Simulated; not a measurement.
# ScHCl: a trial structure relaxed, part 2 of 4

Aim: relax ScHCl from this start, LiBeP type (P4/nmm, No. 129), and see where it ends.

DFT PBE, scalar-relativistic, plane waves, PAW. Earlier steps stand in the parts before.

### Step 3. A loose first relaxation (candidate A)

input.yaml reads:

```yaml
crystal:
  lattice:
    - [3.9601069731, 0.0, 0.0]
    - [0.0, 3.9601069731, 0.0]
    - [0.0, 0.0, 6.6041927734]
  atoms:
    - { symbol: Sc, position: [0.5, 0.0, 0.659] }
    - { symbol: Sc, position: [0.0, 0.5, 0.341] }
    - { symbol: H, position: [0.0, 0.0, 0.0] }
    - { symbol: H, position: [0.5, 0.5, 0.0] }
    - { symbol: Cl, position: [0.5, 0.0, 0.219] }
    - { symbol: Cl, position: [0.0, 0.5, 0.781] }
basis:
  ecutwfc: 420
kpoints:
  mp_grid: { grid: [4, 4, 4] }
hamiltonian:
  xc: pbe
scf:
  occupations: { method: gaussian, width: 0.1 }
  lower_state_search: "off"
output:
  forces: true
  stress: true
  eigenvalues: true
relax:
  adjacent_minimum: "off"
  f_tol: 0.04
  max_steps: 70
  cell: { stress_tol: 0.4 }
```

The run is started by

```bash
$ dft run input.yaml --threads 1 --pin off --max-ram 2560MiB --backend cpu --events-out ev --progress --plain --runs-dir out
```

Output:

```text
Warning: RAYON_NUM_THREADS=1 ignored (pool sized by the plan → 1); use --threads N
Engine: dft, aarch64-unknown-linux-gnu
Pseudopotentials: kind: paw
Pseudopotential: Sc, paw, valence charge 11, recommended cutoff 420 eV (normal), Sc.paw
Pseudopotential: H, paw, valence charge 1, recommended cutoff 420 eV (normal), H.paw
Pseudopotential: Cl, paw, valence charge 7, recommended cutoff 420 eV (normal), Cl.paw
Functional definition: PBE
  parameter kappa = 0.804
  parameter beta = 0.06672455060314922
  exchange = pbe_x(kappa = kappa, mu = beta*pi^2/3)
  correlation = pbe_c(beta = beta)
Crystal: 6 atoms, lattice volume = 103.570 Å³
Basis set: ecut = 420 eV, 2047 PW (Γ), exchange–correlation on 54×54×90 points (8 copies of the dense FFT grid, shifted against one another)
Bands: 25, of which v1, the nominal top of the filled ones, is band 19 counted from 1 (18 counted from 0)
Symmetry: 16 space group operations
Space group: P4/nmm (ITA 129), of the structure as read, at distance tolerance 4.7e-5 Å
k-points: 18 of 64
Non-local potential: Sc, projectors of the file, l = 0: 3, l = 1: 2, l = 2: 3, l = 3: 1
Non-local potential: H, projectors of the file, l = 0: 2, l = 1: 1
Non-local potential: Cl, projectors of the file, l = 0: 2, l = 1: 2, l = 2: 2
PAW form: soft (Blöchl's): semilocal exchange-correlation on the pseudo side does not see the compensation charge
PAW one-centre angular grid: Sc, 590 points (default); XC on 64 Gauss nodes
PAW one-centre angular grid: H, 110 points (default); XC on 64 Gauss nodes
PAW one-centre angular grid: Cl, 110 points (default); XC on 64 Gauss nodes
Initial density: superposition of atomic densities (neutral atoms: chi_scale 0, normalization atom), corrected by the library's trained network
Initial wavefunctions: pseudopotential atomic-orbital guess
Functional: x = pbe(κ = 0.804, μ = 0.2195149727645171), c = pbe(β = 0.06672455060314922)
SCF iter   1: F=—  HF=-6462.493714 eV  |F-HF|=—  |Δ(HF+E_count)|=         —  Δρ=1.18e-2  dr2=6.36e-1  ethr=1.77e-3  ⟨swp⟩=4.6  Hψ=1851  notcnv=0
preconditioner: auto → Kerker (q_TF=auto, 2.308 Å⁻¹)  [metal: Δε(μ)=0.028 eV  Ē_g=7.275 eV  σ=0.100 eV  W_gap=0.15  n_scr=20 (ndim 8)  ℏωp=17.1 eV  f_vac=0.000  D(μ)=6.93/eV (n_scr^D=66)]
SCF iter   2: F=—  HF=-6462.444859 eV  |F-HF|=—  |Δ(HF+E_count)|=   4.89e-2  Δρ=4.76e-3  dr2=1.32e-1  ethr=1.67e-3  ⟨swp⟩=1.0  Hψ=594  notcnv=0
SCF iter   3: F=—  HF=-6462.431541 eV  |F-HF|=—  |Δ(HF+E_count)|=   1.33e-2  Δρ=1.60e-3  dr2=6.40e-3  ethr=3.47e-4  ⟨swp⟩=1.8  Hψ=468  notcnv=0  defer=11
SCF iter   4: F=—  HF=-6462.431461 eV  |F-HF|=—  |Δ(HF+E_count)|=   7.93e-5  Δρ=6.88e-4  dr2=7.04e-4  ethr=1.68e-5  ⟨swp⟩=2.0  Hψ=561  notcnv=0  defer=11
SCF iter   5: F=—  HF=-6462.431467 eV  |F-HF|=—  |Δ(HF+E_count)|=   5.61e-6  Δρ=1.61e-4  dr2=3.12e-5  ethr=1.85e-6  ⟨swp⟩=1.9  Hψ=483  notcnv=0  defer=11
SCF iter   6: F=—  HF=-6462.431506 eV  |F-HF|=—  |Δ(HF+E_count)|=   3.89e-5  Δρ=6.06e-5  dr2=8.50e-6  ethr=8.20e-8  ⟨swp⟩=2.1  Hψ=620  notcnv=0  defer=10
SCF iter   7: F=—  HF=-6462.431506 eV  |F-HF|=—  |Δ(HF+E_count)|=   1.52e-7  Δρ=1.53e-5  dr2=4.26e-7  ethr=2.24e-8  ⟨swp⟩=1.8  Hψ=471  notcnv=0  defer=10
SCF iter   8: F=-6462.431506 eV  HF=-6462.431506 eV  |F-HF|=1.23e-9  |Δ(HF+E_count)|=   3.14e-8  Δρ=2.18e-6  dr2=4.56e-9  ethr=2.63e-10  ⟨swp⟩=7.1  Hψ=1715  notcnv=0
SCF 1 converged in 8 iterations: F = -6462.431506 eV  dr2 = 4.56e-9
relax step   1: F+E_penalty+E_count = -6462.43150589 eV  Δ(F+E_penalty+E_count) = +0.000e0 eV  max|allowed force component| = 2.002e0 eV/Å  Δτ_max = 0.0000 Å  P = -7.737 GPa  Ω = 103.570 Å³  (8 SCF iters, dr2 threshold 1.00e-7 eV, accepted)
Crystal: 6 atoms, lattice volume = 97.592 Å³
Basis set: ecut = 420 eV, 1909 PW (Γ), exchange–correlation on 54×54×90 points (8 copies of the dense FFT grid, shifted against one another)
Initial density: handed on by an earlier stage of this run
Initial wavefunctions: those handed on with the density
SCF iter   1: F=—  HF=-6464.139347 eV  |F-HF|=—  |Δ(HF+E_count)|=         —  Δρ=2.34e-2  dr2=2.16e0  ethr=3.10e-3  ⟨swp⟩=7.1  Hψ=2013  notcnv=0
preconditioner: auto → Resta (q_TF=auto, 2.331 Å⁻¹)  ε∞=5.9  [insulator: Δε(μ)=0.155 eV  Ē_g=7.936 eV  σ=0.100 eV  W_gap=0.69  n_scr=20 (ndim 8)  ℏωp=17.6 eV  f_vac=0.000  D(μ)=2.90/eV (n_scr^D=20)  ε∞_Penn≈5.9]
SCF iter   2: F=—  HF=-6463.767872 eV  |F-HF|=—  |Δ(HF+E_count)|=   3.71e-1  Δρ=8.55e-3  dr2=3.24e-1  ethr=3.10e-3  ⟨swp⟩=2.1  Hψ=775  notcnv=0  defer=13
SCF iter   3: F=—  HF=-6463.702676 eV  |F-HF|=—  |Δ(HF+E_count)|=   6.52e-2  Δρ=3.23e-3  dr2=1.11e-2  ethr=8.54e-4  ⟨swp⟩=2.0  Hψ=670  notcnv=0  defer=13
SCF iter   4: F=—  HF=-6463.701160 eV  |F-HF|=—  |Δ(HF+E_count)|=   1.52e-3  Δρ=7.45e-4  dr2=1.73e-3  ethr=2.92e-5  ⟨swp⟩=1.8  Hψ=611  notcnv=0  defer=11
SCF iter   5: F=—  HF=-6463.700940 eV  |F-HF|=—  |Δ(HF+E_count)|=   2.20e-4  Δρ=1.91e-4  dr2=4.12e-5  ethr=4.56e-6  ⟨swp⟩=2.1  Hψ=510  notcnv=0  defer=11
SCF iter   6: F=—  HF=-6463.700903 eV  |F-HF|=—  |Δ(HF+E_count)|=   3.72e-5  Δρ=5.69e-5  dr2=3.83e-6  ethr=1.08e-7  ⟨swp⟩=2.2  Hψ=661  notcnv=0  defer=11
SCF iter   7: F=-6463.700906 eV  HF=-6463.700906 eV  |F-HF|=9.15e-8  |Δ(HF+E_count)|=   2.60e-6  Δρ=1.30e-5  dr2=1.57e-7  ethr=1.58e-9  ⟨swp⟩=7.9  Hψ=2063  notcnv=0
the search or the solves at the SCF's close seem to have found levels that the self-consistency loop had missed (the run counts 2). By its estimate they hold under 1e-12 electrons; where the run keeps them, the occupations were computed again with them
SCF 2 converged in 7 iterations: F = -6463.700906 eV  dr2 = 1.57e-7
relax step   2: F+E_penalty+E_count = -6463.70090590 eV  Δ(F+E_penalty+E_count) = -1.269e0 eV  max|allowed force component| = 2.106e0 eV/Å  Δτ_max = 0.1965 Å  P = -6.517 GPa  Ω = 97.592 Å³  energy of the carried Pulay correction = +1.679e-3 eV  (7 SCF iters, dr2 threshold 6.00e-7 eV, accepted)
Crystal: 6 atoms, lattice volume = 93.355 Å³
Basis set: ecut = 420 eV, 1829 PW (Γ), exchange–correlation on 54×54×90 points (8 copies of the dense FFT grid, shifted against one another)
SCF iter   1: F=—  HF=-6465.399940 eV  |F-HF|=—  |Δ(HF+E_count)|=         —  Δρ=2.17e-2  dr2=1.79e0  ethr=3.10e-3  ⟨swp⟩=7.2  Hψ=2053  notcnv=0
preconditioner: auto → Kerker (q_TF=auto, 2.349 Å⁻¹)  [metal: Δε(μ)=0.023 eV  Ē_g=6.090 eV  σ=0.100 eV  W_gap=0.13  n_scr=20 (ndim 8)  ℏωp=16.3 eV  f_vac=0.000  D(μ)=6.36/eV (n_scr^D=66)]
SCF iter   2: F=—  HF=-6465.161686 eV  |F-HF|=—  |Δ(HF+E_count)|=   2.38e-1  Δρ=1.21e-2  dr2=7.98e-1  ethr=3.10e-3  ⟨swp⟩=1.4  Hψ=608  notcnv=0  defer=2
SCF iter   3: F=—  HF=-6464.975022 eV  |F-HF|=—  |Δ(HF+E_count)|=   1.87e-1  Δρ=4.17e-3  dr2=5.08e-2  ethr=2.10e-3  ⟨swp⟩=2.0  Hψ=681  notcnv=0  defer=8
SCF iter   4: F=—  HF=-6464.963904 eV  |F-HF|=—  |Δ(HF+E_count)|=   1.11e-2  Δρ=1.31e-3  dr2=3.36e-3  ethr=1.34e-4  ⟨swp⟩=2.4  Hψ=722  notcnv=0  defer=9
SCF iter   5: F=—  HF=-6464.964051 eV  |F-HF|=—  |Δ(HF+E_count)|=   1.47e-4  Δρ=3.82e-4  dr2=1.54e-4  ethr=8.84e-6  ⟨swp⟩=2.1  Hψ=591  notcnv=0  defer=9
SCF iter   6: F=—  HF=-6464.964109 eV  |F-HF|=—  |Δ(HF+E_count)|=   5.84e-5  Δρ=1.10e-4  dr2=1.57e-5  ethr=4.04e-7  ⟨swp⟩=2.3  Hψ=666  notcnv=0  defer=9
SCF iter   7: F=—  HF=-6464.964119 eV  |F-HF|=—  |Δ(HF+E_count)|=   9.27e-6  Δρ=3.42e-5  dr2=1.18e-6  ethr=4.14e-8  ⟨swp⟩=2.5  Hψ=717  notcnv=0  defer=9
SCF iter   8: F=-6464.964119 eV  HF=-6464.964119 eV  |F-HF|=1.43e-8  |Δ(HF+E_count)|=   3.67e-7  Δρ=9.94e-6  dr2=1.08e-7  ethr=1.58e-9  ⟨swp⟩=7.7  Hψ=2042  notcnv=0
SCF 3 converged in 8 iterations: F = -6464.964119 eV  dr2 = 1.08e-7
relax step   3: F+E_penalty+E_count = -6464.96411886 eV  Δ(F+E_penalty+E_count) = -1.263e0 eV  max|allowed force component| = 1.661e0 eV/Å  Δτ_max = 0.1985 Å  P = -5.080 GPa  Ω = 93.355 Å³  energy of the carried Pulay correction = +2.931e-3 eV  (8 SCF iters, dr2 threshold 6.00e-7 eV, accepted)
[... from here on, the SCF cycles and remarks between the steps are left out ...]
relax step   4: F+E_penalty+E_count = -6466.11018408 eV  Δ(F+E_penalty+E_count) = -1.146e0 eV  max|allowed force component| = 1.699e0 eV/Å  Δτ_max = 0.1908 Å  P = -3.495 GPa  Ω = 89.207 Å³  energy of the carried Pulay correction = +4.211e-3 eV  (8 SCF iters, dr2 threshold 6.00e-7 eV, accepted)
relax step   5: F+E_penalty+E_count = -6467.03325056 eV  Δ(F+E_penalty+E_count) = -9.231e-1 eV  max|allowed force component| = 1.791e0 eV/Å  Δτ_max = 0.1929 Å  P = -2.892 GPa  Ω = 86.301 Å³  energy of the carried Pulay correction = +5.140e-3 eV  (7 SCF iters, dr2 threshold 6.00e-7 eV, accepted)
relax step   6: F+E_penalty+E_count = -6467.89919762 eV  Δ(F+E_penalty+E_count) = -8.659e-1 eV  max|allowed force component| = 1.481e0 eV/Å  Δτ_max = 0.1953 Å  P = -1.996 GPa  Ω = 83.950 Å³  energy of the carried Pulay correction = +5.914e-3 eV  (7 SCF iters, dr2 threshold 6.00e-7 eV, accepted)
relax step   7: F+E_penalty+E_count = -6468.39636982 eV  Δ(F+E_penalty+E_count) = -4.972e-1 eV  max|allowed force component| = 1.714e-1 eV/Å  Δτ_max = 0.2000 Å  P = -1.148 GPa  Ω = 83.076 Å³  energy of the carried Pulay correction = +6.206e-3 eV  (7 SCF iters, dr2 threshold 6.00e-7 eV, accepted)
relax step   8: F+E_penalty+E_count = -6468.64728977 eV  Δ(F+E_penalty+E_count) = -2.509e-1 eV  max|allowed force component| = 2.908e-1 eV/Å  Δτ_max = 0.0621 Å  P = -0.025 GPa  Ω = 82.349 Å³  energy of the carried Pulay correction = +6.452e-3 eV  (7 SCF iters, dr2 threshold 6.00e-7 eV, accepted)
relax step   9: F+E_penalty+E_count = -6468.86930825 eV  Δ(F+E_penalty+E_count) = -2.220e-1 eV  max|allowed force component| = 4.399e-1 eV/Å  Δτ_max = 0.0072 Å  P = +0.594 GPa  Ω = 81.653 Å³  energy of the carried Pulay correction = +6.688e-3 eV  (7 SCF iters, dr2 threshold 6.00e-7 eV, accepted)
relax step  10: F+E_penalty+E_count = -6469.06387590 eV  Δ(F+E_penalty+E_count) = -1.946e-1 eV  max|allowed force component| = 6.777e-2 eV/Å  Δτ_max = 0.0963 Å  P = +2.558 GPa  Ω = 81.361 Å³  energy of the carried Pulay correction = +6.788e-3 eV  (6 SCF iters, dr2 threshold 6.00e-7 eV, accepted)
relax step  11: F+E_penalty+E_count = -6469.17999985 eV  Δ(F+E_penalty+E_count) = -1.161e-1 eV  max|allowed force component| = 1.324e-1 eV/Å  Δτ_max = 0.0299 Å  P = +0.675 GPa  Ω = 84.341 Å³  energy of the carried Pulay correction = +5.784e-3 eV  (7 SCF iters, dr2 threshold 6.00e-7 eV, accepted)
relax step  12: F+E_penalty+E_count = -6469.26740405 eV  Δ(F+E_penalty+E_count) = -8.740e-2 eV  max|allowed force component| = 7.673e-2 eV/Å  Δτ_max = 0.0573 Å  P = +0.926 GPa  Ω = 86.046 Å³  energy of the carried Pulay correction = +5.223e-3 eV  (7 SCF iters, dr2 threshold 6.00e-7 eV, accepted)
relax step  13: F+E_penalty+E_count = -6469.30461909 eV  Δ(F+E_penalty+E_count) = -3.722e-2 eV  max|allowed force component| = 2.851e-2 eV/Å  Δτ_max = 0.0705 Å  P = +0.255 GPa  Ω = 89.069 Å³  energy of the carried Pulay correction = +4.254e-3 eV  (7 SCF iters, dr2 threshold 6.00e-7 eV, accepted)
relax step  14: F+E_penalty+E_count = -6469.30581773 eV  Δ(F+E_penalty+E_count) = -1.199e-3 eV  max|allowed force component| = 2.133e-2 eV/Å  Δτ_max = 0.0059 Å  P = +0.151 GPa  Ω = 89.456 Å³  energy of the carried Pulay correction = +4.132e-3 eV  (5 SCF iters, dr2 threshold 6.00e-7 eV, accepted)
relax step  15: F+E_penalty+E_count = -6469.34099601 eV  Δ(F+E_penalty+E_count) = -3.518e-2 eV  max|allowed force component| = 2.142e-2 eV/Å  Δτ_max = 0.0000 Å  P = +0.626 GPa  Ω = 89.456 Å³  stress off target by 1.26e0 GPa  SCF on the basis re-selected at this cell (its energy is not comparable with the rows above)  (6 SCF iters)
relax step  16: F+E_penalty+E_count = -6469.35456077 eV  Δ(F+E_penalty+E_count) = -1.356e-2 eV  max|allowed force component| = 3.553e-2 eV/Å  Δτ_max = 0.0375 Å  P = +0.082 GPa  Ω = 91.784 Å³  energy of the carried Pulay correction = -8.238e-4 eV  (7 SCF iters, dr2 threshold 6.00e-7 eV, accepted)
relax step  17: F+E_penalty+E_count = -6469.36469406 eV  Δ(F+E_penalty+E_count) = -1.013e-2 eV  max|allowed force component| = 1.125e-2 eV/Å  Δτ_max = 0.0709 Å  P = +0.074 GPa  Ω = 94.828 Å³  energy of the carried Pulay correction = -1.874e-3 eV  (7 SCF iters, dr2 threshold 6.00e-7 eV, accepted)
relax step  18: F+E_penalty+E_count = -6469.36636882 eV  Δ(F+E_penalty+E_count) = -1.675e-3 eV  max|allowed force component| = 1.011e-2 eV/Å  Δτ_max = 0.0261 Å  P = +0.042 GPa  Ω = 96.242 Å³  energy of the carried Pulay correction = -2.352e-3 eV  (9 SCF iters, accepted)
relax step  19: F+E_penalty+E_count = -6469.36634951 eV  Δ(F+E_penalty+E_count) = +1.931e-5 eV  max|allowed force component| = 3.052e-2 eV/Å  Δτ_max = 0.0227 Å  P = +0.126 GPa  Ω = 97.205 Å³  energy of the carried Pulay correction = -2.672e-3 eV  (8 SCF iters, accepted)
Basis set: ecut = 420 eV, 1911 PW (Γ), exchange–correlation on 48×48×128 points (8 copies of the dense FFT grid, shifted against one another)
iter 1 solved again at ethr=2.60e-8 eV; its pass at ethr=3.10e-3 eV (dr2=9.90e-6 eV) is discarded
SCF iter   1: F=—  HF=-6469.369864 eV  |F-HF|=—  |Δ(HF+E_count)|=         —  Δρ=3.04e-4  dr2=7.00e-6  ethr=2.60e-8  ⟨swp⟩=3.8  Hψ=3286  notcnv=0
preconditioner: auto → LDOS  [metal: Δε(μ)=0.005 eV  Ē_g=8.946 eV  σ=0.100 eV  W_gap=0.03  n_scr=18 (ndim 8)  ℏωp=17.7 eV  f_vac=0.126  D(μ)=5.60/eV (n_scr^D=56)  β→1.0]
SCF iter   2: F=—  HF=-6469.370320 eV  |F-HF|=—  |Δ(HF+E_count)|=   4.55e-4  Δρ=2.27e-5  dr2=2.85e-7  ethr=1.84e-8  ⟨swp⟩=2.6  Hψ=758  notcnv=0
SCF iter   3: F=—  HF=-6469.370322 eV  |F-HF|=—  |Δ(HF+E_count)|=   1.99e-6  Δρ=6.13e-6  dr2=2.76e-8  ethr=7.50e-10  ⟨swp⟩=2.0  Hψ=802  notcnv=0
SCF iter   4: F=—  HF=-6469.370322 eV  |F-HF|=—  |Δ(HF+E_count)|=   2.29e-9  Δρ=1.35e-6  dr2=3.96e-9  ethr=1.01e-11  ⟨swp⟩=6.1  Hψ=1842  notcnv=0
SCF iter   5: F=-6469.370322 eV  HF=-6469.370322 eV  |F-HF|=1.27e-9  |Δ(HF+E_count)|=  1.46e-11  Δρ=7.31e-7  dr2=1.67e-9  ethr=1.01e-11  ⟨swp⟩=3.8  Hψ=1310  notcnv=0
SCF 20 converged in 5 iterations: F = -6469.370322 eV  dr2 = 1.67e-9
relax step  20: F+E_penalty+E_count = -6469.37032160 eV  Δ(F+E_penalty+E_count) = -3.972e-3 eV  max|allowed force component| = 2.942e-2 eV/Å  Δτ_max = 0.0000 Å  P = +0.151 GPa  Ω = 97.205 Å³  stress off target by 2.24e-1 GPa  SCF on the basis re-selected at this cell (its energy is not comparable with the rows above)  (5 SCF iters)
basis re-selected at this cell: Δ(F+E_penalty+E_count) = -3.972e-3 eV, ΔP = +0.025 GPa vs the last step (what re-selecting the basis moved, of the pressure what is left beyond the Pulay correction that the steps carried, after the strain that the cell walked since its last selection, with what the two solves' SCF thresholds leave and, on support functions, any second-order correction that the steps lacked; it is no measure of the basis error at this ecutwfc). The dense FFT grid was sized anew with the basis: this SCF ran on 24×24×64 points, the steps before it on 24×24×60, so part of this shift can come from that change (see relax.cell in the input reference). This SCF's stress stands 2.24e-1 GPa from its target on what of the cell is left free (relax.cell.stress_tol is 4.00e-1 GPa) and its largest allowed force component is 2.94e-2 eV/Å (relax.f_tol is 4.00e-2 eV/Å): within both
SCF converged after 5 iterations
Free energy (F): -6469.370322 eV
Harris-Foulkes:  -6469.370322 eV  (|F-HF|=1.27e-9)
Internal energy: -6469.342306 eV  (E = F + TS)
E sigma→0 (E₀):  -6469.356314 eV
Entropy (-TS):   -0.028015 eV (-4.669 meV/atom)
Fermi energy:    8.234029 eV
--- Per-component energies (eV) ---
  E_band       = -396.963470
  E_kinetic    = 879.101409
  E_local      = -3089.437978  (includes V_loc(G=0)·N_el)
  E_nonlocal   = 226.414194
  E_hartree    = 1172.989117
  E_xc         = -444.498645
  E_vxc        = -530.556259  (∫ρ·V_xc dr)
  E_paw        = -3231.383978  (= ΣΔE_a)
  E_vpaw       = -228.459115  (= ΣTr[D̂ρ^β])
  E_aug_tail   = -0.002241  (compensation charges beyond the density's cutoff)
  E_ewald      = -1982.524184
  E_smearing   = -0.028015  (= −TS)
  E_closure    = -0.000000  (closes the sum)
  Σ components = -6469.370322   (vs F -6469.370322, Δ=0.00e0)
--- Forces (eV/Å), atoms counted from 1 ---
  atom   1  Sc     0.00000000     0.00000000    -0.02942214
  atom   2  Sc     0.00000000     0.00000000     0.02942214
  atom   3  H      0.00000000     0.00000000     0.00000000
  atom   4  H      0.00000000     0.00000000    -0.00000000
  atom   5  Cl     0.00000000     0.00000000     0.00119752
  atom   6  Cl     0.00000000     0.00000000    -0.00119752
  max |Σ_I F_I| component: 0.00e0 eV/Å
--- Stress (GPa, compression-positive) ---
        0.114330       0.000000       0.000000
        0.000000       0.114330       0.000000
        0.000000       0.000000       0.223507
  P = ⅓ Tr σ = 0.1507 GPa (1.507 kbar)
--- Band table (eV; the first three rows and the last of 18) ---
  k-point 0: bands = ["-41.9294", "-41.9083", "-20.6960", "-20.5468", "-20.4943", "-20.4943", "-20.4582", "-20.4582", "-9.6568", "-9.5850", "-0.3579", "1.9345", "2.6941", "3.5543", "3.5543", "3.5862", "3.5862", "4.3919", "7.4718", "8.3581", "9.5098", "9.6303", "9.6303", "10.4381", "10.6831"]
  k-point 1: bands = ["-41.9294", "-41.9083", "-20.6960", "-20.5468", "-20.4943", "-20.4943", "-20.4582", "-20.4582", "-9.6472", "-9.5949", "-0.3258", "1.7074", "2.9425", "3.5536", "3.5536", "3.5870", "3.5870", "4.3921", "7.4702", "8.2355", "9.5079", "9.6318", "9.6318", "10.4381", "10.6830"]
  k-point 2: bands = ["-41.9294", "-41.9083", "-20.6960", "-20.5468", "-20.4943", "-20.4943", "-20.4582", "-20.4582", "-9.6303", "-9.6121", "-0.2913", "1.5408", "3.1306", "3.5528", "3.5528", "3.5877", "3.5877", "4.3922", "7.4687", "8.1100", "9.5100", "9.6333", "9.6333", "10.4382", "10.5716"]
  k-point 17: bands = ["-41.8759", "-41.8759", "-20.7253", "-20.7253", "-20.6471", "-20.6471", "-20.5458", "-20.5458", "-8.7698", "-8.7698", "1.2792", "1.2792", "1.3405", "1.3405", "2.5976", "2.5976", "2.9830", "2.9830", "8.3472", "8.3472", "10.0507", "10.0507", "10.7567", "10.7567", "11.3862"]
--- Relaxed structure (18 steps of the walk, 18 accepted, 2 SCFs on fresh bases) ---
  F+E_penalty+E_count = -6469.37032160 eV   max|allowed force component| = 2.942e-2 eV/Å   (the final SCF, on the basis selected at the relaxed cell)
  cell:  # Å, volume = 97.2051 Å³
    - [3.2705332526160436, -2.233086652733855e-33, 0.0]
    - [-2.8827118608018858e-33, 3.2705332526160436, 0.0]
    - [0.0, 0.0, 9.087654892990235]
  atoms:
    - { symbol: Sc, position: [0.5, 5.645782476208706e-35, 0.8573595529065865] }
    - { symbol: Sc, position: [1.95075339971855e-34, 0.5, 0.14264044709341356] }
    - { symbol: H, position: [1.2478505130906732e-34, -1.5197900251413571e-35, -1.7511334950364957e-18] }
    - { symbol: H, position: [0.5, 0.5, -1.7511334950364957e-18] }
    - { symbol: Cl, position: [0.5, -2.758181428440142e-35, 0.29602582421119067] }
    - { symbol: Cl, position: [-4.379646989378059e-34, 0.5, 0.7039741757888088] }
```

It took 75 s on 1 thread of Arm Neoverse V2, shared host; peak memory 0.36 GiB.

Step by step:

| step | E - E(step 1) (eV/cell) | largest force component (eV/Å) | pressure (GPa) | volume (Å³) |
| --- | --- | --- | --- | --- |
| 1 | 0.0000 | 2.0021 | -7.74 | 103.57 |
| 2 | -1.2694 | 2.1060 | -6.52 | 97.59 |
| 3 | -2.5326 | 1.6615 | -5.08 | 93.36 |
| 4 | -3.6787 | 1.6990 | -3.49 | 89.21 |
| 5 | -4.6017 | 1.7908 | -2.89 | 86.30 |
| 6 | -5.4677 | 1.4811 | -2.00 | 83.95 |
| 7 | -5.9649 | 0.1714 | -1.15 | 83.08 |
| 8 | -6.2158 | 0.2908 | -0.02 | 82.35 |
| 9 | -6.4378 | 0.4399 | 0.59 | 81.65 |
| 10 | -6.6324 | 0.0678 | 2.56 | 81.36 |
| 11 | -6.7485 | 0.1324 | 0.67 | 84.34 |
| 12 | -6.8359 | 0.0767 | 0.93 | 86.05 |
| 13 | -6.8731 | 0.0285 | 0.26 | 89.07 |
| 14 | -6.8743 | 0.0213 | 0.15 | 89.46 |
| 15 | -6.9095 | 0.0214 | 0.63 | 89.46 |
| 16 | -6.9231 | 0.0355 | 0.08 | 91.78 |
| 17 | -6.9332 | 0.0113 | 0.07 | 94.83 |
| 18 | -6.9349 | 0.0101 | 0.04 | 96.24 |
| 19 | -6.9348 | 0.0305 | 0.13 | 97.21 |
| 20 | -6.9388 | 0.0294 | 0.15 | 97.21 |

Step 1 is the start. Steps 15, 20 each repeat the geometry before them on a plane-wave basis chosen anew, so the energy can jump there without any move.

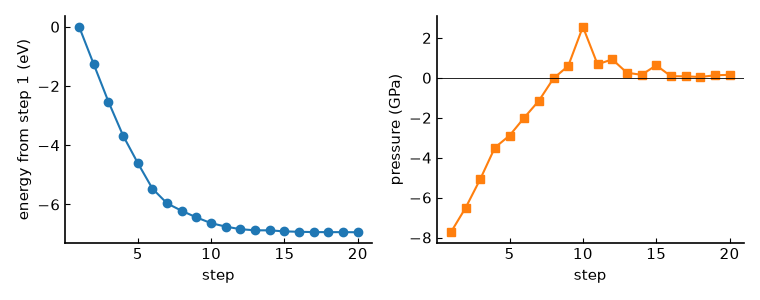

Energy and pressure along the relaxation.

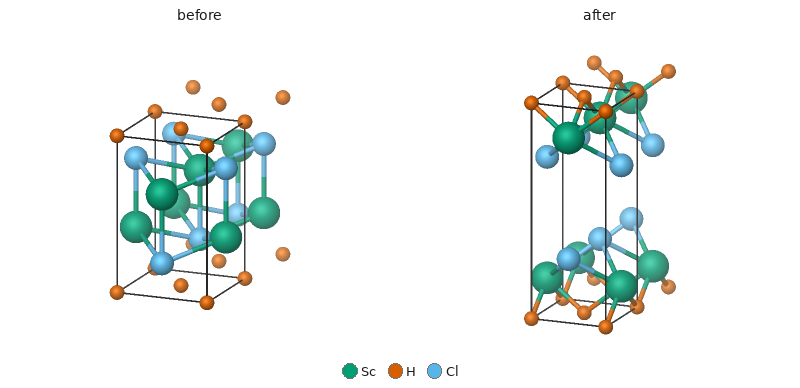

The structure before (left) and after (right) the relaxation, drawn at the same scale.

|  | before | after | change |
| --- | --- | --- | --- |
| a (Å) | 3.960 | 3.271 | -17.4 % |
| b (Å) | 3.960 | 3.271 | -17.4 % |
| c (Å) | 6.604 | 9.088 | +37.6 % |
| volume (Å³/atom) | 17.26 | 16.20 | -6.1 % |
| shortest distance (Å) | 2.452 | 2.087 | -14.9 % |
| space group (0.01 Å) | P4/nmm | P4/nmm | same |

The run keeps the 16 symmetry operations of the start, so it could not have lowered the symmetry.

(Continued in part 3 of 4.)
